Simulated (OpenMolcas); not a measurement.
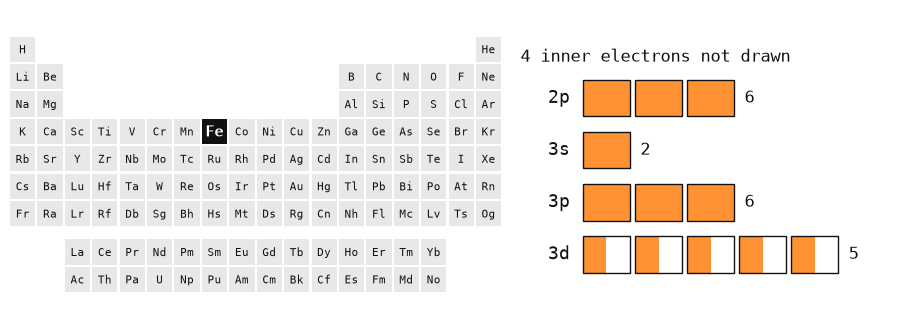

Figure 1. Left, the place of iron in the periodic table; right, the outer shells of the leading configuration of the lowest level: a box for each of the 2l + 1 orbitals, shaded by the share of the shell that is filled, with the electron count at the right.

**Multiconfigurational calculation for Fe³⁺ (part 1 of 2)**

System: Fe³⁺, among 6 point charges of −1 e at 1.7 Å, trigonal antiprism (D3d), axial distortion 0.93, whose field is part of the energies.
Method: state-averaged CASSCF, active space 5 electrons in the shell 3d, basis ANO-RCC-VDZP, DKH2 scalar Hamiltonian, spin-orbit coupling by RASSI with atomic mean-field integrals (OpenMolcas).

**Input**
```
&GATEWAY
Coord
1

Fe 0.0 0.0 0.0
Basis=ANO-RCC-VDZP
Group=XYZ
NoMove
AngMom=0.0 0.0 0.0
AMFI
XField
3 Angstrom 0
0.000000 1.319356 1.072054 -1.000000
1.142596 -0.659678 1.072054 -1.000000
1.142596 0.659678 -1.072054 -1.000000
&SEWARD
&RASSCF
FileOrb=start.orb
Symmetry=1
Spin=6
nActEl=5 0 0
Inactive=3 6
Ras2=5 0
CIRoot=1 1 1
SDav=1
CIMx=300
Iter=120 100
PrWF=0.3
OrbListing=Nothing
MaxOrb=0
>>> COPY $Project.JobIph JOB001
&RASSCF
FileOrb=start.orb
Symmetry=1
Spin=4
nActEl=5 0 0
Inactive=3 6
Ras2=5 0
CIRoot=24 24 1
SDav=24
CIMx=300
Iter=120 100
PrWF=0.3
OrbListing=Nothing
MaxOrb=0
>>> COPY $Project.JobIph JOB002
&RASSCF
FileOrb=start.orb
Symmetry=1
Spin=2
nActEl=5 0 0
Inactive=3 6
Ras2=5 0
CIRoot=75 75 1
SDav=75
CIMx=300
Iter=120 100
PrWF=0.3
OrbListing=Nothing
MaxOrb=0
>>> COPY $Project.JobIph JOB003
&RASSI
NrOfJobIphs=3 1 24 75
1
1 2 3 4 5 6 7 8 9 10 11 12 13 14 15 16 17 18 19 20 21 22 23 24
1 2 3 4 5 6 7 8 9 10 11 12 13 14 15 16 17 18 19 20 21 22 23 24 25 26 27
28 29 30 31 32 33 34 35 36 37 38 39 40 41 42 43 44 45 46 47 48 49 50 51
52 53 54 55 56 57 58 59 60 61 62 63 64 65 66 67 68 69 70 71 72 73 74 75
IphNames
JOB001
JOB002
JOB003
EJob
SpinOrbit
DIPRint=1.0
SOCoupling=1000.0
Subsets=2
Property=9
'ANGMOM' 1 'ANGMOM' 2 'ANGMOM' 3 'MLTPL  1' 1 'MLTPL  1' 2 'MLTPL  1' 3
'AMFI' 1 'AMFI' 2 'AMFI' 3
SOProperty=3
'ANGMOM' 1 'ANGMOM' 2 'ANGMOM' 3
```

The file start.orb holds starting orbitals from an earlier step. A driver script formed the levels outside the program, from RASSI's spin-orbit matrix and the active-space energies, averaged over the components of each term or state.

Hardware: 1 thread of Arm Neoverse V2, 24 GiB of memory available, shared host.

Launched with:
```bash
OMP_NUM_THREADS=1 MOLCAS_MEM=1689 MOLCAS_PROJECT=a pymolcas a.inp > a.log  # once for each step of the input, in one work folder
```

**The program's output (extracts)**
```
--- SEWARD ---
Basis set label: FE.ANO-RCC...5S4P2D1F.

      Electronic valence basis set:
      ------------------
      Associated Effective Charge  26.000000 au
      Associated Actual Charge     26.000000 au
      Nuclear Model: Point charge

      Shell  nPrim  nBasis  Cartesian Spherical Contaminant
         s      21       5        X
         p      15       4        X
         d      10       2                 X
         f       6       1                 X
                  Relativistic Douglas-Kroll-Hess integrals:
                    - DKH order of Hamiltonian: 2
                    - DKH order of Properties : 0
                  Atomic mean-field integrals
--- RASSCF ---
Wave function specifications:
      -----------------------------

      Number of closed shell electrons          18
      Number of electrons in active shells       5
      Max number of holes in RAS1 space          0
      Max nr of electrons in RAS3 space          0
      Number of inactive orbitals                9
      Number of active orbitals                  5
      Number of secondary orbitals              20
      Spin quantum number                      2.5
      State symmetry                             1
Orbital specifications:
      -----------------------

      Symmetry species                           1   2
                                                ag  au
      Frozen orbitals                            0   0
      Inactive orbitals                          3   6
      Active orbitals                            5   0
      RAS1 orbitals                              0   0
      RAS2 orbitals                              5   0
      RAS3 orbitals                              0   0
      Secondary orbitals                         7  13
      Deleted orbitals                           0   0
      Number of basis functions                 15  19
      Number of CSFs                             1
      Number of root(s) required                 1
      Iter CI   SX   CI       RASSCF       Energy    max ROT     max BLB   max BLB  Level Ln srch  Step   QN
          iter iter root      energy       change     param      element    value   shift minimum  type update
 Nr of preliminary CI iterations:   1
      Total energies have been shifted. Add                -1000.00 au
        1   1    7    1  -274.81004693    0.00E+00   1.89E-01*   6  12 2 -3.90E-01*  0.00   0.00    SX    NO
        2   1    7    1  -275.04673193   -2.37E-01* -6.05E-02    5  11 2  2.82E-01*  0.27   0.00    SX    NO
        3   1    7    1  -275.07746714   -3.07E-02* -3.47E-02    6  12 2 -8.62E-02*  0.10   0.00    SX    NO
        4   1    7    1  -275.08241583   -4.95E-03* -1.84E-02    5  11 2  5.43E-02*  0.19   0.00    SX    NO
        5   1    6    1  -275.08405797   -1.64E-03* -6.30E-03    6  12 2 -2.79E-02*  0.14   0.66    QN   YES
        6   1    5    1  -275.08468320   -6.25E-04*  1.95E-04    6  12 2 -4.57E-04*  0.16   1.01    QN   YES
        7   1    4    1  -275.08468334   -1.45E-07*  1.09E-04    6  10 1 -5.36E-05   0.16   0.90    QN   YES
        8   1    4    1  -275.08468335   -5.97E-09  -2.55E-05    5  11 2  1.77E-05   0.16   0.75    QN   YES
      Convergence after  8 iterations
        9   1    4    1  -275.08468335   -8.71E-10  -2.55E-05    6  12 2 -1.29E-06   0.16   0.75    QN   YES
      Natural orbitals and occupation numbers for root  1
      sym 1:   1.000000   1.000000   1.000000   1.000000   1.000000
::    RASSCF root number  1 Total energy:  -1275.08468335
--- RASSCF ---
Wave function specifications:
      -----------------------------

      Number of closed shell electrons          18
      Number of electrons in active shells       5
      Max number of holes in RAS1 space          0
      Max nr of electrons in RAS3 space          0
      Number of inactive orbitals                9
      Number of active orbitals                  5
      Number of secondary orbitals              20
      Spin quantum number                      1.5
      State symmetry                             1
Orbital specifications:
      -----------------------

      Symmetry species                           1   2
                                                ag  au
      Frozen orbitals                            0   0
      Inactive orbitals                          3   6
      Active orbitals                            5   0
      RAS1 orbitals                              0   0
      RAS2 orbitals                              5   0
      RAS3 orbitals                              0   0
      Secondary orbitals                         7  13
      Deleted orbitals                           0   0
      Number of basis functions                 15  19
      Number of CSFs                            24
      Number of root(s) required                24
      Iter CI   SX   CI       RASSCF       Energy    max ROT     max BLB   max BLB  Level Ln srch  Step   QN
          iter iter root      energy       change     param      element    value   shift minimum  type update
 Nr of preliminary CI iterations:   1
      Total energies have been shifted. Add                -1000.00 au
        1   1    6    0  -274.86828702    0.00E+00   1.66E-02    7  14 1 -2.38E-02*  0.15   0.00    SX    NO
        2   1    6    0  -274.86955602   -1.27E-03* -5.61E-03    6  12 2 -2.35E-02*  0.12   0.00    SX    NO
        3   1    6    0  -274.86975277   -1.97E-04* -3.82E-03    4  11 2  9.26E-03*  0.14   0.00    SX    NO
        4   1    6    0  -274.86981092   -5.81E-05* -2.02E-03    6  12 2 -5.86E-03*  0.13   0.00    SX    NO
        5   1    6    0  -274.86982879   -1.79E-05* -7.41E-04    4  11 2  3.19E-03*  0.13   0.64    QN   YES
        6   1    3    0  -274.86983715   -8.36E-06*  6.56E-06    6  13 1 -1.22E-05   0.13   1.00    QN   YES
        7   1    3    0  -274.86983715   -3.85E-10   1.41E-06    6  12 2 -2.73E-06   0.13   1.07    QN   YES
      Convergence after  7 iterations
        8   1    3    0  -274.86983715   -6.82E-12   1.41E-06    4  11 2 -3.43E-07   0.13   1.07    QN   YES
      Natural orbitals and occupation numbers for root  1
      sym 1:   1.361831   0.638169   1.000000   0.638170   1.361830
      Natural orbitals and occupation numbers for root  2
      sym 1:   1.204919   0.461856   1.510595   0.795081   1.027550
      Natural orbitals and occupation numbers for root  3
      sym 1:   1.216871   0.784673   1.011928   0.472967   1.513561
::    RASSCF root number  1 Total energy:  -1274.92293327
::    RASSCF root number  2 Total energy:  -1274.92215354
::    RASSCF root number  3 Total energy:  -1274.92215354
::    RASSCF root number  4 Total energy:  -1274.91792994
::    RASSCF root number  5 Total energy:  -1274.91639446
::    RASSCF root number  6 Total energy:  -1274.91639446
::    RASSCF root number  7 Total energy:  -1274.91533139
::    RASSCF root number  8 Total energy:  -1274.91533139
::    RASSCF root number  9 Total energy:  -1274.91455724
::    RASSCF root number 10 Total energy:  -1274.88481471
::    RASSCF root number 11 Total energy:  -1274.88481471
::    RASSCF root number 12 Total energy:  -1274.88353232
::    RASSCF root number 13 Total energy:  -1274.87683104
::    RASSCF root number 14 Total energy:  -1274.87569929
::    RASSCF root number 15 Total energy:  -1274.87569929
::    RASSCF root number 16 Total energy:  -1274.87165226
::    RASSCF root number 17 Total energy:  -1274.87165226
::    RASSCF root number 18 Total energy:  -1274.80171084
::    RASSCF root number 19 Total energy:  -1274.80171084
::    RASSCF root number 20 Total energy:  -1274.80053457
::    RASSCF root number 21 Total energy:  -1274.79655217
::    RASSCF root number 22 Total energy:  -1274.79602753
::    RASSCF root number 23 Total energy:  -1274.79602753
::    RASSCF root number 24 Total energy:  -1274.79565293
--- RASSCF ---
Wave function specifications:
      -----------------------------

      Number of closed shell electrons          18
      Number of electrons in active shells       5
      Max number of holes in RAS1 space          0
      Max nr of electrons in RAS3 space          0
      Number of inactive orbitals                9
      Number of active orbitals                  5
      Number of secondary orbitals              20
      Spin quantum number                      0.5
      State symmetry                             1
Orbital specifications:
      -----------------------

      Symmetry species                           1   2
                                                ag  au
      Frozen orbitals                            0   0
      Inactive orbitals                          3   6
      Active orbitals                            5   0
      RAS1 orbitals                              0   0
      RAS2 orbitals                              5   0
      RAS3 orbitals                              0   0
      Secondary orbitals                         7  13
      Deleted orbitals                           0   0
      Number of basis functions                 15  19
      Number of CSFs                            75
      Number of root(s) required                75
      Iter CI   SX   CI       RASSCF       Energy    max ROT     max BLB   max BLB  Level Ln srch  Step   QN
          iter iter root      energy       change     param      element    value   shift minimum  type update
 Nr of preliminary CI iterations:   1
      Total energies have been shifted. Add                -1000.00 au
        1   1    6    0  -274.74186360    0.00E+00   9.71E-03    7  14 1 -1.38E-02*  0.13   0.00    SX    NO
        2   1    6    0  -274.74231834   -4.55E-04*  3.44E-03    6  12 2 -1.45E-02*  0.11   0.00    SX    NO
        3   1    6    0  -274.74239311   -7.48E-05* -2.35E-03    4  11 2  5.93E-03*  0.12   0.00    SX    NO
        4   1    6    0  -274.74241615   -2.30E-05* -1.28E-03    6  12 2 -3.80E-03*  0.12   0.00    SX    NO
        5   1    6    0  -274.74242360   -7.46E-06* -4.76E-04    4  11 2  2.12E-03*  0.12   0.63    QN   YES
        6   1    3    0  -274.74242731   -3.71E-06*  3.12E-06    6  13 1 -5.66E-06   0.12   1.00    QN   YES
        7   1    2    0  -274.74242731   -9.62E-11  -3.15E-07    6  12 2 -1.52E-06   0.12   1.11    QN   YES
      Convergence after  7 iterations
        8   1    2    0  -274.74242731   -3.18E-12  -3.15E-07    6  12 2 -9.76E-08   0.12   1.11    QN   YES
      Natural orbitals and occupation numbers for root  1
      sym 1:   0.429246   0.401273   1.585109   1.016578   1.567795
      Natural orbitals and occupation numbers for root  2
      sym 1:   1.582278   0.438481   1.570830   0.392703   1.015708
      Natural orbitals and occupation numbers for root  3
      sym 1:   1.561634   0.436475   0.436475   1.003782   1.561634
::    RASSCF root number  1 Total energy:  -1274.85265690
::    RASSCF root number  2 Total energy:  -1274.85265690
::    RASSCF root number  3 Total energy:  -1274.85221059
::    RASSCF root number  4 Total energy:  -1274.84933418
::    RASSCF root number  5 Total energy:  -1274.84763513
::    RASSCF root number  6 Total energy:  -1274.84763513
::    RASSCF root number  7 Total energy:  -1274.84741289
::    RASSCF root number  8 Total energy:  -1274.84718129
::    RASSCF root number  9 Total energy:  -1274.84620700
::    RASSCF root number 10 Total energy:  -1274.84620700
::    RASSCF root number 11 Total energy:  -1274.84507983
::    RASSCF root number 12 Total energy:  -1274.84507983
::    RASSCF root number 13 Total energy:  -1274.84302987
::    RASSCF root number 14 Total energy:  -1274.82276186
::    RASSCF root number 15 Total energy:  -1274.82276186
::    RASSCF root number 16 Total energy:  -1274.82244873
::    RASSCF root number 17 Total energy:  -1274.81568174
::    RASSCF root number 18 Total energy:  -1274.81568174
::    RASSCF root number 19 Total energy:  -1274.80752541
::    RASSCF root number 20 Total energy:  -1274.80752541
::    RASSCF root number 21 Total energy:  -1274.80732242
::    RASSCF root number 22 Total energy:  -1274.80317157
::    RASSCF root number 23 Total energy:  -1274.80064118
::    RASSCF root number 24 Total energy:  -1274.80064118
::    RASSCF root number 25 Total energy:  -1274.79949768
::    RASSCF root number 26 Total energy:  -1274.79298440
::    RASSCF root number 27 Total energy:  -1274.79298440
::    RASSCF root number 28 Total energy:  -1274.79177496
::    RASSCF root number 29 Total energy:  -1274.78853272
::    RASSCF root number 30 Total energy:  -1274.78850555
```

(Continued in part 2.) Outcome of the run: converged.

Cost: the OpenMolcas run behind this took 20 s (wall time) on one thread of Arm Neoverse V2. The machine was shared, so the time is rough.
